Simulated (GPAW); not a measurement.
# GaP: what the settings do to the optical spectrum, part 2 of 2

Settings are changed, step by step, from a base run on GaP.

GPAW 26.7.0; DFT, PBE, plane-wave PAW (GPAW data sets), scalar-relativistic, RPA, optical limit.

So far. Step 6 (Scissors of 0.75 eV): ε∞ goes from 9.40 to 8.22 and the main peak goes from 4.46 to 5.21 eV, at about the same cost with the bands' step included (this step alone took 7.8 s, against 7.9 s).

**7. Scissors of 1 eV (continued)**

The Im ε has structure finer than the step of the table below, so its rows give means over 1 eV, whole bins alone (the curve runs from 0 to 14.0 eV). Peaks (eV: height): base run 2.9: 10.1, 4.5: 21.8, 5.1: 19.6, 6.7: 8.99; scissors of 1 eV 3.8: 10.1, 5.5: 21.9, 6.1: 19.6, 7.7: 9.03.

The runs together. The Im ε by photon energy; means over each step:

```
photon energy (eV)  base run  scissors of 1 eV
                 1     0.156            0.0658
                 2      1.17             0.193
                 3      7.56              1.19
                 4      14.6              7.60
                 5      15.4              14.6
                 6      7.67              15.5
                 7      5.43              7.74
                 8      2.86              5.50
                 9      2.31              2.90
                10      1.70              2.35
                11      1.17              1.73
                12     0.822              1.20
                13     0.615             0.841
```

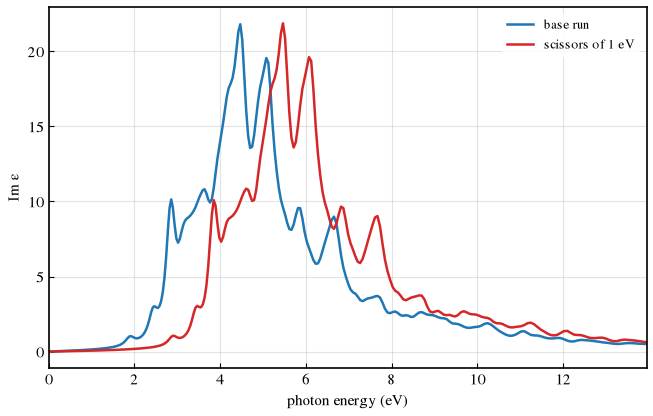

Im ε against photon energy.

ε∞ goes from 9.40 to 7.91 and the main peak goes from 4.46 to 5.46 eV, at about the same cost with the bands' step included (this step alone took 7.8 s, against 7.9 s).

**8. Scissors of 1.5 eV**

df.py

```python
from gpaw.response.df import DielectricFunction

df = DielectricFunction('full.gpw', frequencies={'type': 'nonlinear', 'domega0': 0.03, 'omega2': 8},
                        ecut=70,
                        eta=0.12,
                        nbands=28,
                        eshift=1.5,
                        txt='df.txt')
for direction in ['x']:
    df.get_dielectric_function(xc='RPA', direction=direction, filename=f'df_{direction}.csv')
```

Started as:

```
> OMP_NUM_THREADS=1 python df.py
```

Numbers of over 12 decimals in the logs are rounded to 6 here.

Log:

```text
Using integrator: PointIntegrator
NonLinearFrequencyDescriptor(from 0.000 to 46.548 eV, 456 points)
Nonperiodic BCs:  [False False False]
Using integrator: PointIntegrator
NonLinearFrequencyDescriptor(from 0.000 to 46.548 eV, 456 points)
Nonperiodic BCs:  [False False False]

Calculating chi0 body with:
    Ground state adapter containing:
    Number of spins: 1
    Number of kpoints: 2197
    Number of irreducible kpoints: 84
    Number of completely occupied states: 4
    Number of partially occupied states: 4

    Linear response parametrization:
    q_c: [0.0, 0.0, 0.0]
[...]
Calculating chi0 optical extensions with:
    Ground state adapter containing:
    Number of spins: 1
    Number of kpoints: 2197
    Number of irreducible kpoints: 84
    Number of completely occupied states: 4
    Number of partially occupied states: 4

    Linear response parametrization:
    Number of frequency points: 456
    Planewave cutoff: 70.0
    Number of bands: 28
    Number of planewaves: 59
    Broadening (eta): 0.12
Integrating chi0 head and wings.

Symmetries of q_c:
    Direct symmetries (Uq -> q): 24
    Indirect symmetries (TUq -> q): 24
In total 48 allowed symmetries.

84 groups of equivalent kpoints. 96.176604% reduction.

Integral kind: spectral function wings
```

The job ended after 7.8 s (1 thread of Arm Neoverse V1, shared host; peak memory 0.27 GiB).

Read-outs, printed or worked out from the files:

- electronic dielectric constant ε∞, mean over x, y and z (by symmetry where fewer were run): 7.356
- main peak of Im epsilon, first axis: 5.961 eV

The Im ε has structure finer than the step of the table below, so its rows give means over 0.5 eV, whole bins alone (the curve runs from 0 to 14.0 eV). Peaks (eV: height): base run 2.86: 10.1, 4.47: 21.8, 5.08: 19.6, 6.66: 8.99; scissors of 1.5 eV 4.38: 9.99, 5.97: 21.9, 6.60: 19.8, 8.15: 9.11.

The runs together. Im ε against photon energy; means over each step:

```
photon energy (eV)  base run  scissors of 1.5 eV
               0.5    0.0629              0.0223
               1.0     0.147              0.0472
               1.5     0.338              0.0780
               2.0     0.950               0.121
               2.5      3.13               0.192
               3.0      8.45               0.376
               3.5      9.95               0.984
               4.0      13.9                3.17
               4.5      18.1                8.50
               5.0      17.1                10.0
               5.5      9.84                14.0
               6.0      7.74                18.2
               6.5      7.57                17.2
               7.0      4.87                9.98
               7.5      3.55                7.84
               8.0      2.71                7.68
               8.5      2.45                4.99
               9.0      2.37                3.62
               9.5      1.86                2.78
              10.0      1.69                2.50
              10.5      1.44                2.43
              11.0      1.21                1.91
              11.5     0.993                1.74
              12.0     0.812                1.48
              12.5     0.740                1.24
              13.0     0.597                1.03
              13.5     0.545               0.840
```

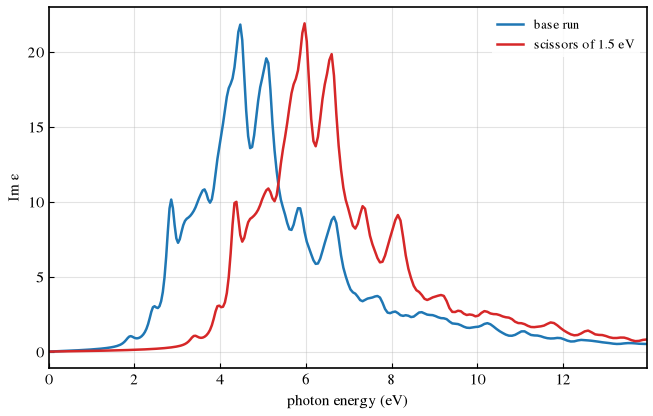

Im ε against photon energy.

ε∞ goes from 9.40 to 7.36 and the main peak goes from 4.46 to 5.96 eV, at about the same cost with the bands' step included (this step alone took 7.8 s, against 7.9 s).

**9. Cost and result**

Times include the step that made the bands; memory is that of the last step alone.

Times are for 1 thread of Arm Neoverse V1, shared host. The series side by side:

```
no.                       run  electronic dielectric constant ε∞, mean over x, y and z (by symmetry where fewer were run)  main peak of Im epsilon, first axis (eV)  time  memory (GiB)
  1  dielectric function, RPA                                                                                       9.401                                     4.462  69 s          0.27
  2       scissors of 0.25 eV                                                                                       8.964                                     4.710  69 s          0.27
  3        scissors of 0.5 eV                                                                                       8.574                                     4.963  69 s          0.27
  4       scissors of 0.75 eV                                                                                       8.223                                     5.212  69 s          0.27
  5          scissors of 1 eV                                                                                       7.907                                     5.461  69 s          0.27
  6        scissors of 1.5 eV                                                                                       7.356                                     5.961  69 s          0.27
```

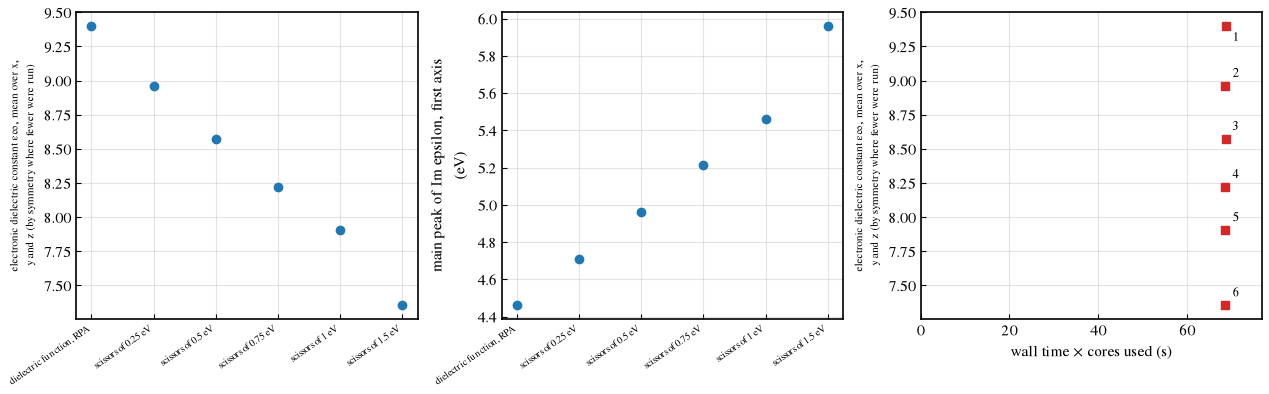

The series as plots; the last panel sets the first result against cost, with the runs numbered as in the table.

**10. Outcome**

- electronic dielectric constant ε∞, mean over x, y and z (by symmetry where fewer were run) (RPA): 9.40
- main peak of Im epsilon, first axis: 4.46 eV

In words: ε∞ moves most in “scissors of 1.5 eV” (-22 %), “scissors of 1 eV” (-16 %) and “scissors of 0.75 eV” (-13 %). On the mesh the gap is 1.63 eV and the least direct gap 1.89 eV, so on this mesh the band edges lie at different points. Across the runs of step 9 the electronic dielectric constant ε∞, mean over x, y and z (by symmetry where fewer were run) runs from 7.36 (scissors of 1.5 eV) to 9.40 (dielectric function, RPA). Excitons and phonon-assisted transitions are missing; PBE gaps are as a rule too small, which pulls the onset down and ε∞ up. The sum runs over mesh points, so small or evenly spaced maxima can still be ripples of the mesh.

[Machine, clock and banner lines and Python warnings are left out of the logs.]

[Logs are printed without paths, hosts, clocks, repeated set-up lines and the standing remarks that a program may print on its own settings, such as how far it seeks lower states.]

[Hosts, paths, dates, database ids (printed as entryN), source tags and the programs' standing remarks are cut or masked in the printed files.]
